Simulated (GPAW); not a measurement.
Consider ZnCdTeSe (R3m).

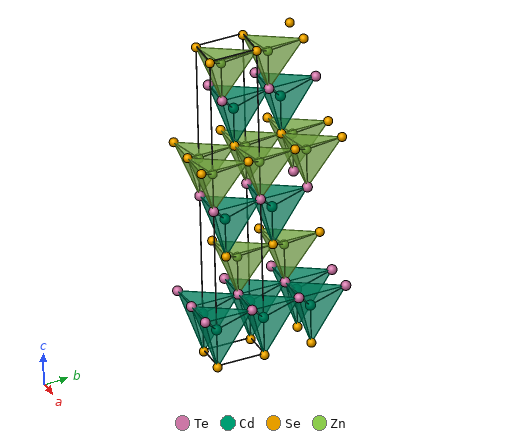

The structure (tellurium pink, cadmium teal, selenium orange, zinc green). Bonds to atoms that aren't drawn are left out. 1×2×1 conventional cells are drawn. Some periodic images of atoms are drawn too.

```xyz
4
Lattice="2.1854 1.2618 7.2126 -2.1854 1.2618 7.2126 0.0000 -2.5235 7.2126" Properties=species:S:1:pos:R:3 pbc="T T T"
Te    0.0000    0.0000   10.9635
Cd    0.0000    0.0000    2.5596
Se    0.0000    0.0000   21.5266
Zn    0.0000    0.0000   13.6350
```

Absorber: atom 3, with 3 Zn at 2.61 Å and 1 Cd at 2.67 Å (tetrahedral, site symmetry 3m). Method: GPAW, LDA, excited-electron core hole (neutral cell), 12-atom cell with 7.6 Å between holes, 4×4×4 k points, dipole transitions, Gaussian full width 2.33 eV up to 4 eV, rising linearly to 3.5 eV at 25 eV.

Question: Predict the near-edge structure at the Se K edge.

Main maxima up to 30 eV above the zero (height): 1.6 eV (1.43), 4.2 eV (1.35), 13.2 eV (0.93), 18.0 eV (0.95) and 28.0 eV (1.04). A K edge sees empty p states on the absorber. 

The Se K spectrum (energy from the lowest empty level; intensity scaled to a mean of 1 over the first 20 eV; polarised curves are means over the symmetry-equivalent atoms):

```tsv
E (eV)	isotropic	ε ⊥ c	ε ∥ c
-2.0	0.03	0.03	0.02
-0.5	0.46	0.49	0.41
1.0	1.35	1.33	1.38
2.5	1.32	1.33	1.30
4.0	1.35	1.48	1.09
5.5	1.25	1.29	1.17
7.0	0.98	0.92	1.11
8.5	0.67	0.60	0.80
10.0	0.73	0.72	0.75
11.5	0.85	0.87	0.81
13.0	0.93	1.00	0.78
14.5	0.89	0.95	0.76
16.0	0.88	0.90	0.85
17.5	0.94	0.91	1.00
19.0	0.93	0.90	0.99
20.5	0.90	0.89	0.93
22.0	0.84	0.84	0.85
23.5	0.80	0.79	0.83
25.0	0.88	0.84	0.95
26.5	1.00	0.95	1.09
28.0	1.04	1.01	1.10
29.5	1.01	0.99	1.03
31.0	0.94	0.93	0.96
```

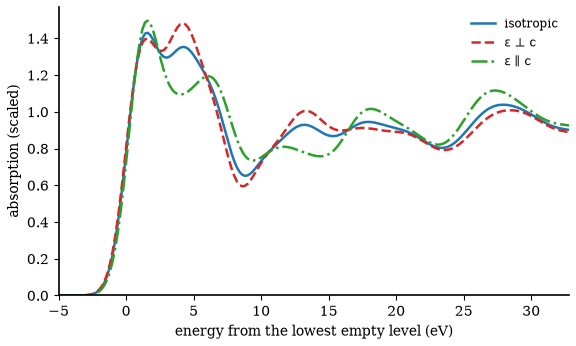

The Se K edge.

The script folds with a Gaussian, whereas the core hole's own line is a Lorentzian, so the onset is too steep and the first peak too high. The unit cell's mesh shows no gap over 0.35 eV. That is right for a metallic compound; for a small-gap or correlated insulator it would be the fault of the functional or of the assumed magnetic order, and the hole would be screened too well. The structure is a computed Materials Project entry and may be a hypothetical form.

Run times and hardware (GPAW, LDA, ZnCdTeSe, cutoff 430 eV), all on 4 MPI ranks of Arm Neoverse V2, shared host:

| run | atoms | k-mesh | spectrum's k-mesh | empty bands | core hole | wall time |
| --- | --- | --- | --- | --- | --- | --- |
| SCF | 4 | 7×7×7 | – | – | – | 72 s |
| core-level spectrum | 12 | 4×4×4 | 4×4×4 | 215 | XCH | 13 min |

[Banner, clock and machine lines of the logs are left out without a mark of their own.]

[Logs are printed without paths, hosts, clocks, repeated set-up lines and the standing remarks that a program may print on its own settings, such as how far it seeks lower states.]

[Hosts, paths, dates, database ids (printed as entryN), source tags and the programs' standing remarks are cut or masked in the printed files.]

[Lists of maxima count a maximum above −3 eV only where it reaches 4 % of the highest in the window and stands out from its surroundings by 2 % of it (1.5 % where it reaches 55 %); shoulders and weaker maxima are passed over, and of the rest the first, up to two pre-edge ones and the few strongest are named.]
